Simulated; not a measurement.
**InN2 (doublet): relaxing a cheap start**

Where does this start of InN2 (doublet) end when it is relaxed?

Method: UKS PBE0/def2-TZVP; program: unnamed code, Gaussian basis.

## (1) The starting structure

3 atoms, charge 0, spin multiplicity 2.

Atoms are counted from 1 here; the program's logs count them from 0.

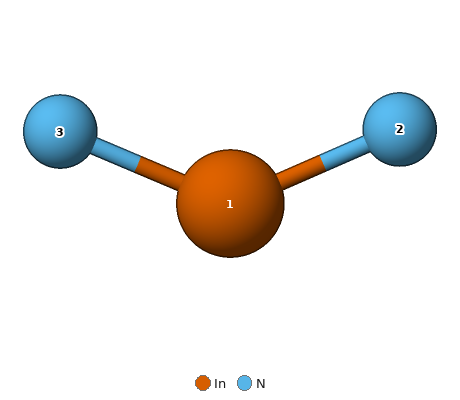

Start geometry, drawn with indium orange, nitrogen blue; atoms are numbered from 1 in the order of the file.

The start was built by rule and, where that kept it together, relaxed with GFN2-xTB. Sticks and bond lists go by distance. No spin-orbit coupling is included. Elements past krypton take def2 core potentials.

## (2) Relaxation

in.yaml

```yaml
crystal:
  periodic: [false, false, false]
  atoms:
    - {symbol: In, position_ang: [0.004611, 0.000167, -0.155448]}
    - {symbol: N, position_ang: [-0.031294, 1.840958, 0.638738]}
    - {symbol: N, position_ang: [-0.006505, -1.842325, 0.635523]}
basis:
  gaussian: {orbitals: def2-TZVP}
magnetization: {spin_polarized: true, initial_magnetization: 1}
hamiltonian: {xc: pbe0}
relax: {f_tol: 0.004, max_steps: 80}
```

Started as:

```sh
> dft run in.yaml --threads 1 --pin off --events-out ev --progress --plain --max-ram 2176MiB
```

The program printed:

```text
Functional definition: PBE0
  name "PBE0"
  cite "Adamo & Barone, J. Chem. Phys. 110, 6158 (1999) doi:10.1063/1.478522"
  cite "Perdew, Burke & Ernzerhof, Phys. Rev. Lett. 77, 3865 (1996) doi:10.1103/PhysRevLett.77.3865"
  parent pbe
  parameter a = 0.25
  parameter kappa = 0.804
  parameter beta = 0.06672455060314922
  exchange = (1 - a)*pbe_x(kappa = kappa, mu = beta*pi^2/3) + a*exact_x
  correlation = pbe_c(beta = beta)
791 factors; their error is unknown
mean field evaluation 1: about -8134.8543 eV, gradient 3.7e1 eV
mean field evaluation 2: about -8098.7543 eV, gradient 8.5e1 eV
mean field evaluation 4: about -8141.8127 eV, gradient 2.8e0 eV
mean field evaluation 8: about -8141.8646 eV, gradient 5.0e-1 eV
mean field evaluation 16: about -8142.8994 eV, gradient 3.0e0 eV
mean field evaluation 32: about -8143.9057 eV, gradient 1.3e-5 eV
mean field evaluation 64: about -8143.8389 eV, gradient 2.9e-5 eV
mean field evaluation 96: about -8137.8946 eV, gradient 3.1e1 eV
mean field evaluation 128: about -8142.4292 eV, gradient 3.5e0 eV
mean field evaluation 160: about -8142.5671 eV, gradient 7.9e-1 eV
mean field evaluation 192: about -8143.7701 eV, gradient 7.9e-1 eV
mean field -8143.90567895 eV, -299.2830135637 hartree, gradient 4.8e-6 eV, S^2 2.197097; 16 other end points of the search recorded, 0 dependent functions left out
the calculation of the forces begins
reference -8143.90571741 eV, -299.2830149774 hartree; 18, 17 occupied and 94, 95 virtual orbitals, 791 factors
WARN: the results are in doubt because the forces break the atoms' symmetry
relax step   1: F+E_penalty+E_count = -8143.90567895 eV  Δ(F+E_penalty+E_count) = +0.000e0 eV  max|allowed force component| = 1.935e0 eV/Å  Δτ_max = 0.0000 Å  (768 SCF iters, accepted)
these checks for a lower state are left out or cut short: starts, cluster_reference, orbital_swaps, neighbouring_geometries, increment
791 factors; their error is unknown
mean field evaluation 224: about -8144.0840 eV, gradient 2.7e-5 eV
mean field -8144.08395337 eV, -299.2895650279 hartree, gradient 4.6e-6 eV, S^2 2.170457; 0 other end points of the search recorded, 0 dependent functions left out
the calculation of the forces begins
reference -8144.08399186 eV, -299.2895664426 hartree; 18, 17 occupied and 94, 95 virtual orbitals, 791 factors
relax step   2: F+E_penalty+E_count = -8144.08395337 eV  Δ(F+E_penalty+E_count) = -1.783e-1 eV  max|allowed force component| = 6.066e-1 eV/Å  Δτ_max = 0.1289 Å  (72 SCF iters, accepted)
these checks for a lower state are left out or cut short: starts, cluster_reference, orbital_swaps, neighbouring_geometries, increment
791 factors; their error is unknown
mean field -8144.15607317 eV, -299.2922153819 hartree, gradient 4.6e-6 eV, S^2 1.982512; 0 other end points of the search recorded, 0 dependent functions left out
the calculation of the forces begins
reference -8144.15611215 eV, -299.2922168142 hartree; 18, 17 occupied and 94, 95 virtual orbitals, 791 factors
relax step   3: F+E_penalty+E_count = -8144.15607317 eV  Δ(F+E_penalty+E_count) = -7.212e-2 eV  max|allowed force component| = 9.298e-1 eV/Å  Δτ_max = 0.1952 Å  (78 SCF iters, accepted)
these checks for a lower state are left out or cut short: starts, cluster_reference, orbital_swaps, neighbouring_geometries, increment
791 factors; their error is unknown
mean field evaluation 256: about -8144.2106 eV, gradient 2.3e-5 eV
mean field -8144.21062738 eV, -299.2942202120 hartree, gradient 9.4e-11 eV, S^2 1.870956; 0 other end points of the search recorded, 0 dependent functions left out
the calculation of the forces begins
reference -8144.21066717 eV, -299.2942216741 hartree; 18, 17 occupied and 94, 95 virtual orbitals, 791 factors
relax step   4: F+E_penalty+E_count = -8144.21062738 eV  Δ(F+E_penalty+E_count) = -5.455e-2 eV  max|allowed force component| = 1.137e0 eV/Å  Δτ_max = 0.1947 Å  (140 SCF iters, accepted)
these checks for a lower state are left out or cut short: starts, cluster_reference, orbital_swaps, neighbouring_geometries, increment
791 factors; their error is unknown
mean field -8144.28935165 eV, -299.2971132757 hartree, gradient 6.5e-6 eV, S^2 1.779556; 0 other end points of the search recorded, 0 dependent functions left out
the calculation of the forces begins
reference -8144.28939253 eV, -299.2971147780 hartree; 18, 17 occupied and 94, 95 virtual orbitals, 791 factors
relax step   5: F+E_penalty+E_count = -8144.28935165 eV  Δ(F+E_penalty+E_count) = -7.872e-2 eV  max|allowed force component| = 1.120e0 eV/Å  Δτ_max = 0.1042 Å  (124 SCF iters, accepted)
these checks for a lower state are left out or cut short: starts, cluster_reference, orbital_swaps, neighbouring_geometries, increment
791 factors; their error is unknown
mean field evaluation 288: about -8144.3093 eV, gradient 7.0e-6 eV
mean field -8144.30930540 eV, -299.2978465622 hartree, gradient 7.0e-6 eV, S^2 1.775768; 0 other end points of the search recorded, 0 dependent functions left out
the calculation of the forces begins
reference -8144.30934641 eV, -299.2978480694 hartree; 18, 17 occupied and 94, 95 virtual orbitals, 791 factors
relax step   6: F+E_penalty+E_count = -8144.30930540 eV  Δ(F+E_penalty+E_count) = -1.995e-2 eV  max|allowed force component| = 1.566e-1 eV/Å  Δτ_max = 0.0199 Å  (207 SCF iters, accepted)
these checks for a lower state are left out or cut short: starts, cluster_reference, orbital_swaps, neighbouring_geometries, increment
791 factors; their error is unknown
mean field evaluation 320: about -8144.3098 eV, gradient 1.5e-5 eV
mean field -8144.30979908 eV, -299.2978647049 hartree, gradient 8.4e-6 eV, S^2 1.776712; 0 other end points of the search recorded, 0 dependent functions left out
the calculation of the forces begins
reference -8144.30984009 eV, -299.2978662118 hartree; 18, 17 occupied and 94, 95 virtual orbitals, 791 factors
relax step   7: F+E_penalty+E_count = -8144.30979908 eV  Δ(F+E_penalty+E_count) = -4.937e-4 eV  max|allowed force component| = 4.431e-3 eV/Å  Δτ_max = 0.0096 Å  (117 SCF iters, accepted)
these checks for a lower state are left out or cut short: starts, cluster_reference, orbital_swaps, neighbouring_geometries, increment
791 factors; their error is unknown
mean field -8144.30979974 eV, -299.2978647289 hartree, gradient 9.5e-6 eV, S^2 1.776618; 0 other end points of the search recorded, 0 dependent functions left out
the calculation of the forces begins
reference -8144.30984075 eV, -299.2978662359 hartree; 18, 17 occupied and 94, 95 virtual orbitals, 791 factors
relax step   8: F+E_penalty+E_count = -8144.30979974 eV  Δ(F+E_penalty+E_count) = -6.544e-7 eV  max|allowed force component| = 2.589e-4 eV/Å  Δτ_max = 0.0003 Å  (115 SCF iters, accepted)
791 factors; their error is unknown
mean field evaluation 352: about -8144.3098 eV, gradient 8.2e-3 eV
mean field evaluation 384: about -8144.3098 eV, gradient 6.6e-6 eV
mean field evaluation 416: about -8143.2079 eV, gradient 1.0e1 eV
mean field evaluation 448: about -8143.9930 eV, gradient 1.2e0 eV
mean field evaluation 480: about -8144.2826 eV, gradient 1.1e0 eV
mean field -8144.30979974 eV, -299.2978647289 hartree, gradient 2.3e-10 eV, S^2 1.776618; 13 other end points of the search recorded, 0 dependent functions left out
the calculation of the forces begins
reference -8144.30984075 eV, -299.2978662359 hartree; 18, 17 occupied and 94, 95 virtual orbitals, 791 factors
Total energy: -8144.30984075 eV, -299.2978662359 hartree
Atom 0 at    -0.010727    -0.048679     0.372521 Å, force    -0.000000     0.000124    -0.000015 eV/Å
Atom 1 at    -0.025225     2.031652     0.391091 Å, force    -0.000001     0.000135     0.000009 eV/Å
Atom 2 at     0.002763    -1.984173     0.355201 Å, force     0.000002    -0.000259     0.000006 eV/Å
Dipole moment:    -0.003414     0.489801     0.004391 e Å
```

It took 3.4 min on 1 thread of Intel Xeon Platinum 8375C at 2.90GHz, shared host; peak memory 0.32 GiB.

The steps of the relaxation:

```tsv
step	energy from step 1 (eV)	largest force component (eV/Å)
1	0.0000	1.9354
2	-0.1783	0.6066
3	-0.2504	0.9298
4	-0.3049	1.1368
5	-0.3837	1.1201
6	-0.4036	0.1566
7	-0.4041	0.0044
8	-0.4041	0.0003
```

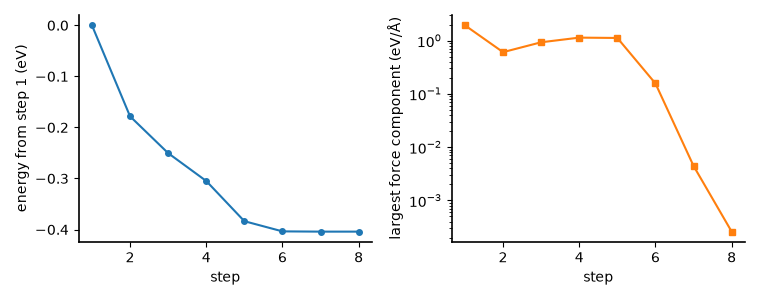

Energy and force, step by step.

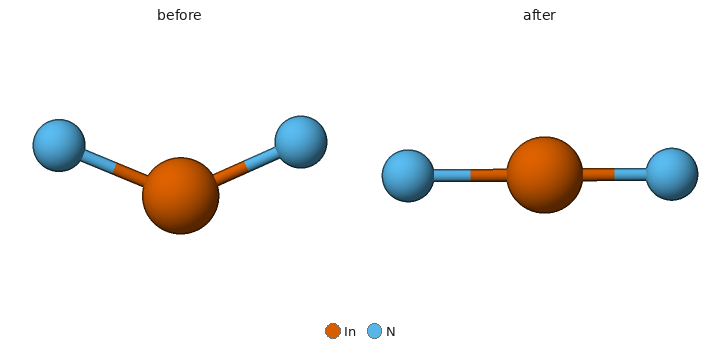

The geometry before (left) and after (right).

Bonds that changed most:

```tsv
bond	before (Å)	after (Å)	change (Å)
In1–N2	2.005	2.080	+0.075
In1–N3	2.005	1.936	-0.070
```

Mulliken charges at the end point, from the report:

```tsv
atom	value (e)
In1	0.62
N2	-0.23
N3	-0.39
```

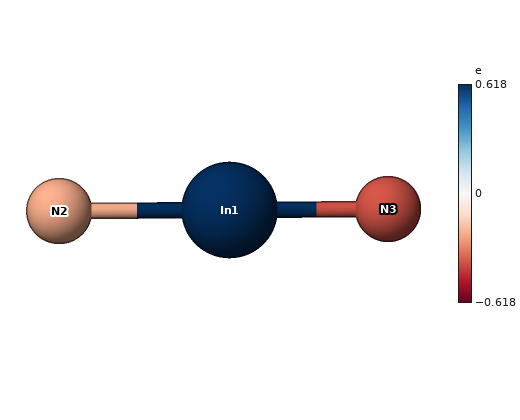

Mulliken charges at the end point, from the report, as colours on the atoms.

At the end: Bond lengths: In1–N2 2.080 Å, In1–N3 1.936 Å. Angles: N2–In1–N3 180.0°.

## (3) Outcome

| quantity | value |
| --- | --- |
| steps | 8 |
| energy gained | 0.404 eV |
| shift from the start (rms) | 0.399 Å |
| total energy | -8144.3098 eV |
| dipole moment | 2.35 D |
| ⟨S²⟩ | 1.777 |

In words: The bonds of the start are those of the end. In1–N2 went from 2.005 to 2.080 Å. The determinant is spin-contaminated (excess 1.03). No vibrations were run, so this is a stationary point, not a proven minimum, and this spin need not be the ground state's.
